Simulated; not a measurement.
# B_O (−1) in a 72-atom cell of SiO2 (P3_121), part 2 of 2

Aim: the structure, spin and electronic states of B_O in SiO2 (P3_121) with charge −1. The model is a cell of 72 host atoms with 1 O taken out and 1 B put in.

Plane-wave PAW DFT, r2SCAN; relaxation and single points of a defect supercell at fixed charge in a uniform background.

So far: Starting point; Relaxing the atoms, r2SCAN.

### 3. Single point

Level of this step: plane-wave PAW DFT, r2SCAN; single point of a charged defect supercell on the structure relaxed with r2SCAN; PAW set soft_1.

Defect states can disperse in a cell of this size, so the energy is taken again at a 2×2×2 shifted mesh, on the relaxed structure. This run also reports how far each state near the gap is spread.

The sampling is now a 2×2×2 shifted mesh.

Contents of qm1.point/input.yaml:

```yaml
crystal:
  checkpoint: "../qm1.relax.run"
  host: checkpoint
total_charge: -1
basis:
  ecutwfc: 500
  xc_grid: 2
hamiltonian:
  xc: r2scan
  pseudopotentials: { kind: paw, paw: { folder: soft_1 } }
kpoints:
  mp_grid: { grid: [2, 2, 2], shift: [0.5, 0.5, 0.5] }
scf:
  occupations: { method: fermi_dirac, width: 0.01 }
  max_iter: 100
output:
  forces: true
  eigenvalues: true
  charged_corrections:
    epsilon: [2.49, 2.49, 2.52]
    static_epsilon: [4.64, 4.64, 4.86]
    defect_position: [0.293394, 0.427913, 0.558959]
  eigenstates: { localisation: true }
  populations: true
  band_densities: [{ bands: [v1, v1] }, { bands: [c1, c1] }]
  write_density: true
  write_potential: true
  volumetric_format: npy
checkpoint:
  read: "../qm1.relax.run"
  write: "../qm1.point.run"
  compress: false
  write_wavefunctions: false
  write_every: 100000
```

Launch:

```sh
$ dft run input.yaml --threads 4 --pin off --max-ram 15073MiB --backend cpu --events-out ev --progress --plain --runs-dir out
```

Numbers of over 12 decimals in the logs are rounded to 6 here.

The program printed:

```text
[...]
crystal.checkpoint: the structure is that of <dir>, a `relax` run, at its step 14: its result, under r2scan at a charge of -1 e; 72 atoms read, 0 with a starting moment; crystal.structure_sha256 for this input is
[...]
Crystal: 72 atoms, lattice volume = 908.797 Å³
Basis set: ecut = 500 eV, 23025 PW (Γ), exchange–correlation on 144×144×160 points (8 copies of the dense FFT grid, shifted against one another)
Bands: 263, of which v1, the nominal top of the filled ones, is band 191 counted from 1 (190 counted from 0)
Symmetry: 1 space group operations
[...]
k-points: 4 of 8 (time reversal used)
[...]
Stability of the state it starts from, as read at its close in the unpolarized treatment: not read negative (Ritz values of 1 − χ₀K, real part plus size of imaginary part, from 0.95 to 1.4, by its mixing steps under no symmetry)
[...]
SCF iter   4: F=-42297.575869 eV  HF=-42297.575869 eV  |F-HF|=1.47e-8  |Δ(HF+E_count)|=   8.97e-8  Δρ=2.49e-6  dr2=5.03e-8  dr2_τ=2.25e-9  ethr=2.62e-11  ⟨swp⟩=12.8  Hψ=8703  notcnv=0
SCF 1 converged in 4 iterations: F = -42297.575869 eV  dr2 = 5.03e-8
[...]
SCF converged after 4 iterations
Free energy (F): -42297.575869 eV
[...]
Internal energy: -42297.575869 eV  (E = F + TS)
E sigma→0 (E₀):  -42297.575869 eV
Fermi energy:    5.744887 eV
[...]
--- Forces (eV/Å), atoms counted from 1 ---
  atom   1  Si    -0.00058124    -0.00134261    -0.00044132
  atom   2  Si    -0.00351490    -0.00734987    -0.00339866
  [... 1 atom left out ...]
  atom   4  O      0.00617194    -0.00628259     0.00500862
  [... 4 atoms left out ...]
  atom   9  O     -0.00193285     0.00011135     0.00263534
  atom  10  Si    -0.00344498    -0.00605934    -0.00078304
  [... 3 atoms left out ...]
  atom  14  B     -0.00621172     0.01447032     0.00452450
  atom  15  O     -0.00202085     0.00716691     0.00095263
  atom  16  O     -0.00025148     0.00377712    -0.00376259
  [... 13 atoms left out ...]
  atom  30  Si     0.00536133    -0.00108939    -0.00126871
  [... 3 atoms left out ...]
  atom  34  O     -0.00207606     0.00005227    -0.00457295
  atom  35  O      0.00955608    -0.00050119    -0.00313480
  [... 20 atoms left out ...]
  atom  56  Si     0.00328672    -0.00601967    -0.00104872
  [... 16 atoms left out ...]
  max |Σ_I F_I| component: 1.30e-3 eV/Å
[...]
F Makov-Payne    = n/a  (the rows are of the electrons' constant alone; dft place-levels tells what screens the charge)
[...]
--- Band table (eV) ---
[...]
[... further k-points left out ...]
--- Löwdin populations: 72 sites ---
  site symbol       q [e]
     0     Si      2.2052
     1     Si      2.2200
  [... 1 atom left out ...]
     3      O      6.7867
  [... 4 atoms left out ...]
     8      O      6.7954
     9     Si      2.4867
  [... 3 atoms left out ...]
    13      B      3.6121
    14      O      6.7877
    15      O      6.7916
  [... 13 atoms left out ...]
    29     Si      2.4964
  [... 3 atoms left out ...]
    33      O      6.7879
    34      O      6.7894
  [... 20 atoms left out ...]
    55     Si      2.4064
  [... 16 atoms left out ...]
  spilling = 0.013636 (of n_electrons = 382.000000)
--- Band densities, each state counted as filled ---
  window                                       electrons  max residual (eV)  cut levels
  bands: [v1, v1]                               2.000000             1.7e-9           0
  bands: [c1, c1]                               2.000000             1.0e-4           0
```

The job ended after 1.9 min (4 threads of Arm Neoverse V1, shared host; peak memory 5.4 GiB; 7.5 min of CPU time).

Reading the cycles: dr2 is the Hartree energy of the density residual (eV), the measure of convergence; HF is the Harris–Foulkes estimate of the energy, which meets the free energy F at convergence.

Under r2SCAN at a 2×2×2 shifted mesh the largest force component on this structure is 0.01 eV/Å.

From eigenstates.tsv, first k-point; energies on the run's zero. The participation number counts the atoms that a state is spread over, of 72; bands count from 0.

```tsv
spin	band	energy (eV)	occupation	participation	largest share on	share
both	185	1.994	2.00	19.4	O43	0.13
both	186	2.036	2.00	22.0	O27	0.13
both	187	2.710	2.00	2.8	O60	0.57
both	188	2.824	2.00	2.6	O60	0.60
both	189	3.765	2.00	5.2	B14	0.38
both	190	4.755	2.00	4.2	B14	0.44
both	191	6.732	0.00	2.6	B14	0.61
both	192	9.536	0.00	62.5	O54	0.03
both	193	10.159	0.00	49.8	O72	0.03
both	194	10.343	0.00	45.4	O54	0.05
both	195	10.447	0.00	57.1	O59	0.03
```

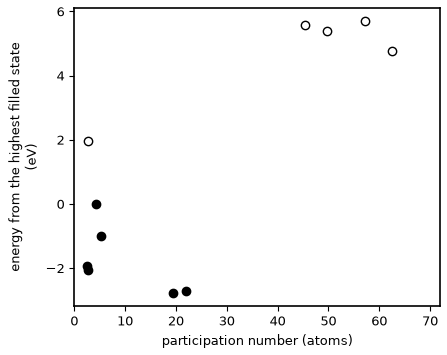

States next to the filling edge at the first k-point: energy against spread. Filled marks are occupied, open marks empty.

Under r2SCAN at the first k-point of a 2×2×2 shifted mesh, the highest filled state is spread over 4 of 72 atoms, and the lowest empty one, 1.98 eV above it, is spread over 3 of 72 atoms.

Valence electrons by atom (Löwdin), nearest atoms first, with the excess over far atoms of the same element, which can also hold differences between inequivalent host sites (the log counts sites from 0):

```tsv
atom	distance from the centre (Å)	electrons	excess
B14	0.82	3.612	-
Si10	1.58	2.487	0.278
Si30	1.75	2.496	0.287
O16	2.37	6.792	-0.004
O35	2.66	6.789	-0.007
O15	2.67	6.788	-0.008
O4	2.73	6.787	-0.009
O9	2.82	6.795	-0.001
```

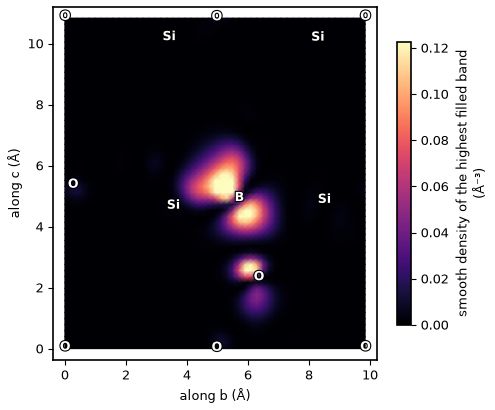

Smooth density of the highest filled band in the bc plane at fractional x = 0.293, through the centre, with atoms of Si and O and B within 0.45 Å of it.

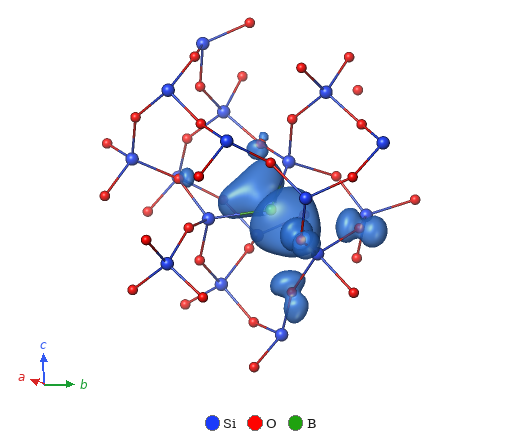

Surface of smooth density of the highest filled band = 0.042 Å⁻³, which holds about 70 % of the integral of its size. Atoms within 5.5 Å of the centre are drawn. Bonds to atoms that aren't drawn are left out.

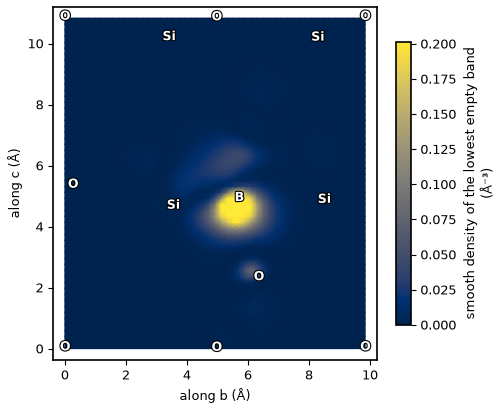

Smooth density of the lowest empty band in the bc plane at fractional x = 0.293, through the centre, with atoms of Si and O and B within 0.45 Å of it.

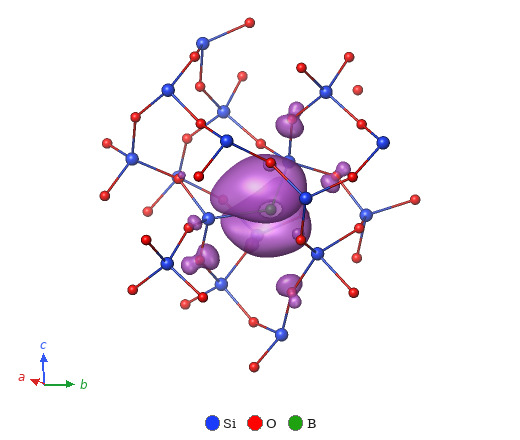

Surface of smooth density of the lowest empty band = 0.032 Å⁻³, which holds about 70 % of the integral of its size. Atoms within 5.5 Å of the centre are drawn. Bonds to atoms that aren't drawn are left out.

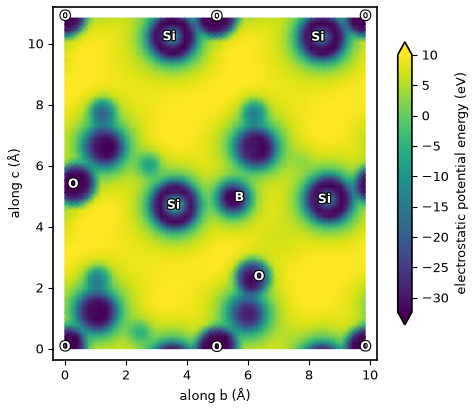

Electrostatic potential energy in the bc plane at fractional x = 0.293, through the centre, with atoms of Si and O and B within 0.45 Å of it. With pseudopotentials it is smooth inside the atoms' cores, unlike the true potential.

From the caveats of place-levels on the r2SCAN run of this state at a 2×2×2 shifted mesh, each cut to its opening words:

- charge −1: the far atoms show a dipole or second moment of the defect's charge, for which the correction takes or leaves out 0.328 eV: further moments aren't read, and [...]
- charge −1: its displacements don't fall off away from the defect: farther atoms stand 0.149 Å off the host's places

### 4. Results

| Item | Value |
| --- | --- |
| charge | −1 |
| total moment | none, the run has no spin polarisation |
| energy over the lowest state of this charge, uncorrected | 0.45 eV |
| energy gained in the first finished relaxation of this state as set up | 6.79 eV, from the randomly displaced start |
| largest displacement from the ideal sites | 0.82 Å |
| neighbours of B14 | Si 1.97, Si 1.99, Si 2.26, O 2.67, O 2.84, O 2.89, O 2.89, O 2.91, O 2.93 Å |
| correction by place-levels, image charge and alignment (r2SCAN) | 0.26 eV |
| move of B14 off its site | 0.82 Å |
| highest filled state at the first k-point | spread over 4 of 72 atoms |
| lowest empty state at the first k-point | 1.98 eV above it, spread over 3 of 72 atoms |

What this shows: At charge −1 the cell relaxes by 6.79 eV from its start (a figure that depends in part on that start) in its first finished relaxation; after the last one (r2SCAN) atoms stand up to 0.82 Å from the ideal sites; at the first k-point the highest filled state is spread over 4 of 72 atoms and the lowest empty one lies 1.98 eV above it. place-levels (r2SCAN) holds charge −1 at 2 μB (lowest) and 0 μB (0.33 eV over the lowest), and puts (0/−1) at 4.45 eV and (−1/−2) at 5.10 eV above the valence top, with a gap of 6.60 eV. Another run of this charge, with another spin or start, lies 0.45 eV lower under r2SCAN at a 2×2×2 shifted mesh, so this is not the ground state. The energy fell by 6.786 eV from the randomly displaced start; against the sites as typed, B14 ends farthest off, by 0.82 Å, once the mean shift is taken out. B14 ends 0.82 Å from where it was put, so the defect's name tells the start alone. What this leaves open: r2SCAN makes the gap too small and tends to spread out bound carriers.

[Logs are printed without paths, hosts, clocks, repeated set-up lines and the standing remarks that a program may print on its own settings, such as how far it seeks lower states.]

[Hosts, paths, dates, database ids (printed as entryN), source tags and the programs' standing remarks are cut or masked in the printed files.]

[A defect's name tells the site on which it was built; relaxed atoms can leave that site.]

[For some hosts the program warned that the k-mesh of the response run may be too coarse for force constants and the static dielectric constant; such warnings are not shown here.]
